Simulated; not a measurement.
# AlNH (quartet): one geometry, many settings at distance Al1–H3 = 1.988 Å

Aim: run AlNH (quartet) at one geometry under a spread of methods and options, and see what each costs and gives.

Method: the settings change from run to run; program: unnamed code, Gaussian basis.

13 further runs of the same task are left out: 10 that didn't finish, 3 set aside as unsound or not needed.

**1. The geometry**

The geometry derives from a PBE0/def2-TZVP stationary point (not a proven minimum). One bond is set to the value named and the two fragments are kept rigid.

3 atoms, charge 0, spin multiplicity 4.

Atoms are counted from 1 here; the program's logs count them from 0.

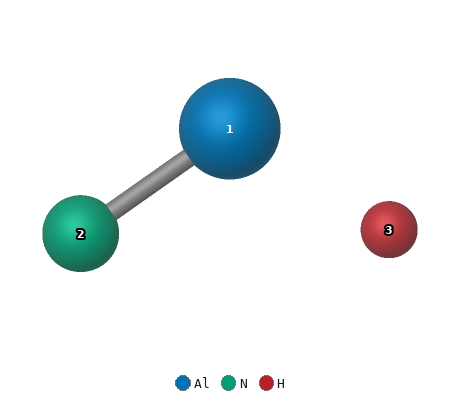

The structure; aluminium blue, nitrogen teal, hydrogen red; atoms are numbered from 1 in the order of the file.

Geometry (Å):

```
Al    0.0000   -0.1126    0.6131
N     0.0000    0.0996   -1.2941
H     0.0000    1.6290    1.5718
```

**2. NEVPT2(7,6)/6-31G**

in.yaml

```yaml
crystal:
  periodic: [false, false, false]
  atoms:
    - {symbol: Al, position_ang: [0.000000, -0.112568, 0.613074]}
    - {symbol: N, position_ang: [0.000000, 0.099620, -1.294094]}
    - {symbol: H, position_ang: [0.000000, 1.628959, 1.571838]}
basis:
  gaussian: {orbitals: 6-31G}
magnetization: {spin_polarized: false, initial_magnetization: 3}
correlation: {method: sc_nevpt2, electrons: valence, active_space: {window: {electrons: 7, orbitals: 6}, states: [{multiplicity: 4, weights: [1, 1, 1]}, {multiplicity: 6, weights: [1]}], root: 0}}
```

Command:

```sh
dft run in.yaml --threads 1 --pin off --events-out ev --progress --plain --max-ram 2393MiB
```

Standard output:

```text
Functional definition: HF
  name "HF"
  cite "Fock, Z. Phys. 61, 126 (1930) doi:10.1007/BF01340294"
  parent pbe
  exchange = exact_x
  correlation = 0
516 factors; integrals over basis functions are off by at most 1.1e-7 eV
mean field evaluation 1: about -8074.4346 eV, gradient 9.3e0 eV
mean field evaluation 2: about -8074.4659 eV, gradient 9.4e0 eV
mean field evaluation 4: about -8075.5549 eV, gradient 2.9e0 eV
mean field evaluation 8: about -8075.6898 eV, gradient 5.8e-1 eV
mean field evaluation 16: about -8075.7177 eV, gradient 2.0e-4 eV
mean field evaluation 32: about -8074.4929 eV, gradient 2.1e-6 eV
mean field evaluation 64: about -8074.4590 eV, gradient 8.7e-1 eV
mean field evaluation 96: about -8075.7159 eV, gradient 5.3e-1 eV
mean field evaluation 128: about -8074.4590 eV, gradient 8.7e-1 eV
mean field -8075.71766670 eV, -296.7771503331 hartree, gradient 4.0e-6 eV, S^2 3.750000; 12 other end points of the search recorded, 0 dependent functions left out
reference -8075.71766670 eV, -296.7771503331 hartree; 12, 9 occupied and 12, 15 virtual orbitals, 516 factors
state -8075.64834820 eV, -296.7746029252 hartree
state -8074.84695648 eV, -296.7451523226 hartree
state -8074.18104246 eV, -296.7206804341 hartree
state -8075.64834820 eV, -296.7746029252 hartree; corrected -8077.97215721 eV, -296.8600013312 hartree
state -8074.84695648 eV, -296.7451523226 hartree; corrected -8077.17057997 eV, -296.8305439112 hartree
state -8074.18104246 eV, -296.7206804341 hartree; corrected -8076.65697211 eV, -296.8116691703 hartree
state -8072.28357188 eV, -296.6509496761 hartree
state -8072.28357188 eV, -296.6509496761 hartree; corrected -8074.66483927 eV, -296.7384596386 hartree
Total energy: -8077.97215721 eV, -296.8600013312 hartree
```

Run time: 0.54 s. Hardware: 1 thread of Intel Xeon 6975P-C, shared host.

From the report: 46 determinants; active occupations (of the averaged states) 1.98, 1.27, 1.25, 1.22, 0.99, 0.30.

**3. MP2 on ROHF/6-31G**

in.yaml

```yaml
crystal:
  periodic: [false, false, false]
  atoms:
    - {symbol: Al, position_ang: [0.000000, -0.112568, 0.613074]}
    - {symbol: N, position_ang: [0.000000, 0.099620, -1.294094]}
    - {symbol: H, position_ang: [0.000000, 1.628959, 1.571838]}
basis:
  gaussian: {orbitals: 6-31G}
magnetization: {spin_polarized: false, initial_magnetization: 3}
correlation: {method: mp2, electrons: all}
output: {forces: true}
```

The command is unchanged.

Standard output (excerpt; [...] marks lines left out):

```text
Functional definition: HF
  name "HF"
  cite "Fock, Z. Phys. 61, 126 (1930) doi:10.1007/BF01340294"
  parent pbe
[...]
302 factors; integrals over basis functions are off by at most 1.3e-4 eV
[...]
mean field -8075.71755727 eV, -296.7771463117 hartree, gradient 4.5e-6 eV, S^2 3.750000; 12 other end points of the search recorded, 0 dependent functions left out
[...]
reference -8075.71755727 eV, -296.7771463117 hartree; 12, 9 occupied and 12, 15 virtual orbitals, 302 factors
second order -2.35124856 eV of doubles, -0.07501616 eV of singles
[...]
Total energy: -8078.14382199 eV, -296.8663098955 hartree
Atom 0 at     0.000000    -0.112568     0.613074 Å, force    -0.000000     1.597040     2.496299 eV/Å
Atom 1 at     0.000000     0.099620    -1.294094 Å, force     0.000000     0.183500    -1.497568 eV/Å
Atom 2 at     0.000000     1.628959     1.571838 Å, force     0.000000    -1.780540    -0.998731 eV/Å
Dipole moment:    -0.000000    -0.369051     0.298145 e Å
```

It took 0.48 s on 1 thread of Intel Xeon 6975P-C, shared host.

**4. MRCISD+Q(relaxed)(9,6)/6-31G**

Changes to in.yaml since step 3:

```diff
@@ -9,3 +9,2 @@
 magnetization: {spin_polarized: false, initial_magnetization: 3}
-correlation: {method: mp2, electrons: all}
-output: {forces: true}
+correlation: {method: fic_mrcisd_q_relaxed, electrons: outside_noble_gas, active_space: {window: {electrons: 9, orbitals: 6}}}
```

Launched as before.

Standard output (excerpt; [...] marks lines left out):

```text
Functional definition: HF
  name "HF"
  cite "Fock, Z. Phys. 61, 126 (1930) doi:10.1007/BF01340294"
  parent pbe
[...]
302 factors; integrals over basis functions are off by at most 1.3e-4 eV
[...]
mean field -8075.71755727 eV, -296.7771463117 hartree, gradient 4.5e-6 eV, S^2 3.750000; 12 other end points of the search recorded, 0 dependent functions left out
reference -8075.71755727 eV, -296.7771463117 hartree; 12, 9 occupied and 12, 15 virtual orbitals, 302 factors
state -8075.71988037 eV, -296.7772316842 hartree
contracted CI cycle   1: correlation 0.00000000 eV, 0.0000000000 hartree, residual 1.23e1 eV
contracted CI cycle   2: correlation -2.64702562 eV, -0.0972763973 hartree, residual 2.33e0 eV
contracted CI cycle   3: correlation -2.78972717 eV, -0.1025205824 hartree, residual 1.32e0 eV
contracted CI cycle   4: correlation -2.82745238 eV, -0.1039069584 hartree, residual 5.74e-1 eV
contracted CI cycle   5: correlation -2.83569956 eV, -0.1042100366 hartree, residual 1.95e-1 eV
contracted CI cycle   6: correlation -2.83701609 eV, -0.1042584183 hartree, residual 8.99e-2 eV
contracted CI cycle   7: correlation -2.83730377 eV, -0.1042689903 hartree, residual 5.56e-2 eV
contracted CI cycle   8: correlation -2.83743697 eV, -0.1042738853 hartree, residual 3.48e-2 eV
contracted CI cycle   9: correlation -2.83747410 eV, -0.1042752497 hartree, residual 1.48e-2 eV
contracted CI cycle  10: correlation -2.83748181 eV, -0.1042755332 hartree, residual 7.89e-3 eV
contracted CI cycle  11: correlation -2.83748372 eV, -0.1042756033 hartree, residual 3.05e-3 eV
contracted CI cycle  12: correlation -2.83748394 eV, -0.1042756116 hartree, residual 1.66e-3 eV
contracted CI cycle  13: correlation -2.83748401 eV, -0.1042756140 hartree, residual 6.75e-4 eV
state -8075.71988037 eV, -296.7772316842 hartree; corrected -8078.78874286 eV, -296.8900103006 hartree
Total energy: -8078.78874286 eV, -296.8900103006 hartree
```

It took 0.69 s on 1 thread of Intel Xeon 6975P-C, shared host.

From the report: 10 determinants; active occupations 2.00, 2.00, 2.00, 1.00, 1.00, 1.00.

**5. MRCISD+Q(5,5)/STO-3G**

in.yaml

```yaml
crystal:
  periodic: [false, false, false]
  atoms:
    - {symbol: Al, position_ang: [0.000000, -0.112568, 0.613074]}
    - {symbol: N, position_ang: [0.000000, 0.099620, -1.294094]}
    - {symbol: H, position_ang: [0.000000, 1.628959, 1.571838]}
basis:
  gaussian: {orbitals: STO-3G, fitting: {mean_field: def2-universal-jkfit}}
magnetization: {spin_polarized: false, initial_magnetization: 3}
correlation: {method: fic_mrcisd_q, electrons: valence, active_space: {window: {electrons: 5, orbitals: 5}}}
```

The command is unchanged.

Standard output (excerpt; [...] marks lines left out):

```text
Functional definition: HF
  name "HF"
  cite "Fock, Z. Phys. 61, 126 (1930) doi:10.1007/BF01340294"
  parent pbe
[...]
223 factors; integrals over basis functions are off by at most 7.0e-3 eV
[...]
mean field -7977.71949545 eV, -293.1757839654 hartree, gradient 5.0e-7 eV, S^2 3.750000; 3 other end points of the search recorded, 0 dependent functions left out
reference -7977.71949545 eV, -293.1757839654 hartree; 12, 9 occupied and 3, 6 virtual orbitals, 223 factors
state -7978.53245644 eV, -293.2056597306 hartree
contracted CI cycle   1: correlation 0.00000000 eV, 0.0000000000 hartree, residual 5.40e0 eV
contracted CI cycle   2: correlation -0.92818528 eV, -0.0341101799 hartree, residual 1.49e0 eV
contracted CI cycle   3: correlation -1.02757842 eV, -0.0377628104 hartree, residual 5.47e-1 eV
contracted CI cycle   4: correlation -1.03988176 eV, -0.0382149497 hartree, residual 2.30e-1 eV
[...]
contracted CI cycle   6: correlation -1.24262743 eV, -0.0456657159 hartree, residual 4.23e-2 eV
contracted CI cycle   7: correlation -1.24268337 eV, -0.0456677716 hartree, residual 1.51e-2 eV
contracted CI cycle   8: correlation -1.24269070 eV, -0.0456680411 hartree, residual 5.32e-3 eV
contracted CI cycle   9: correlation -1.24269175 eV, -0.0456680796 hartree, residual 1.94e-3 eV
contracted CI cycle  10: correlation -1.24269188 eV, -0.0456680843 hartree, residual 7.87e-4 eV
state -7978.32563603 eV, -293.1980592208 hartree; corrected -7979.65411208 eV, -293.2468798149 hartree
state -7978.32563603 eV, -293.1980592208 hartree; corrected -7979.65411208 eV, -293.2468798149 hartree
the orbitals are reached from a further start. From the first start the search ends at -7978.53244033 eV, -293.2056591386 hartree
WARN: the results are in doubt because another end's mean lies 0.207 eV lower, and its corrected mean 0.024 eV higher
Total energy: -7979.65411208 eV, -293.2468798149 hartree
In doubt: another end's mean lies 0.207 eV lower, and its corrected mean 0.024 eV higher
```

Wall time 0.51 s (1 thread of Intel Xeon 6975P-C, shared host).

From the report: 17 determinants; active occupations 1.96, 1.00, 1.00, 1.00, 0.03. The program marks this result as in doubt; its last lines say why.

**6. BCCD(T) on UHF/def2-mTZVP**

in.yaml

```yaml
crystal:
  periodic: [false, false, false]
  atoms:
    - {symbol: Al, position_ang: [0.000000, -0.112568, 0.613074]}
    - {symbol: N, position_ang: [0.000000, 0.099620, -1.294094]}
    - {symbol: H, position_ang: [0.000000, 1.628959, 1.571838]}
basis:
  gaussian: {orbitals: def2-mTZVP}
magnetization: {spin_polarized: true, initial_magnetization: 3}
correlation: {method: bccd_t, electrons: all, diis_vectors: 1}
accuracy: high
```

The command is unchanged.

Standard output (excerpt; [...] marks lines left out):

```text
Functional definition: HF
  name "HF"
  cite "Fock, Z. Phys. 61, 126 (1930) doi:10.1007/BF01340294"
  parent pbe
[...]
758 factors; integrals over basis functions are off by at most 3.5e-9 eV
[...]
mean field -8077.64383740 eV, -296.8479358007 hartree, gradient 2.5e-8 eV, S^2 3.803319; 9 other end points of the search recorded, 0 dependent functions left out
determinant -8077.64383740 eV, -296.8479358007 hartree, with singles and doubles -8084.78428204 eV, -297.1103423014 hartree
determinant -8076.45223052 eV, -296.8041450557 hartree, with singles and doubles -8083.76453608 eV, -297.0728673284 hartree
determinant -8076.23073262 eV, -296.7960051581 hartree, with singles and doubles -8083.56996059 eV, -297.0657168112 hartree
determinant -8075.32987694 eV, -296.7628993223 hartree, with singles and doubles -8082.33631867 eV, -297.0203813066 hartree
reference -8077.64383740 eV, -296.8479358007 hartree; 12, 9 occupied and 32, 35 virtual orbitals, 758 factors
second order -6.25913292 eV of doubles, -0.00000000 eV of singles
cycle   1  -7.12874176 eV  change    1.2e-2 eV  update   8.1e-3
[...]
cycle  75  -7.12680527 eV  change   3.0e-10 eV  update   1.6e-9
perturbative correction -0.18040847 eV, -0.0066298889 hartree
Total energy: -8084.95105114 eV, -297.1164709526 hartree
```

Wall time 11 s (1 thread of Intel Xeon 6975P-C, shared host); peak memory 0.25 GiB.

From the report: ⟨S²⟩ of the determinant 3.803 (pure quartet: 3.75); correlation -7.3072 eV; largest double amplitude 0.05.

**7. All runs side by side**

Where basis and cores are those of an earlier FCI/6-31G run (-8078.8246 eV), and the state is the same kind, the miss against it is given. † marks a result that the program doubts.

| level | correlated | functions | energy (eV) | from FCI (meV) | time |
| --- | --- | --- | --- | --- | --- |
| NEVPT2(7,6)/6-31G (lowest root of an average) | valence | 24 | -8077.9722 |  | 0.54 s |
| MP2 on ROHF/6-31G | all | 24 | -8078.1438 |  | 0.48 s |
| MRCISD+Q(relaxed)(9,6)/6-31G | outside noble gas | 24 | -8078.7887 | 35.8 | 0.69 s |
| MRCISD+Q(5,5)/STO-3G † | valence | 15 | -7979.6541 |  | 0.51 s |
| BCCD(T) on UHF/def2-mTZVP | all | 44 | -8084.9511 |  | 11 s |

**8. Summary of results**

| quantity | value |
| --- | --- |
| runs | 5 |
| quickest | MP2 on ROHF/6-31G, 0.48 s |
| slowest | BCCD(T) on UHF/def2-mTZVP, 11 s |

Total energies in different bases, with other cores or another treatment of relativity can't be set against each other. BCCD(T) on UHF/def2-mTZVP took 23 times as long as MP2 on ROHF/6-31G; the jobs differ in more than the method.
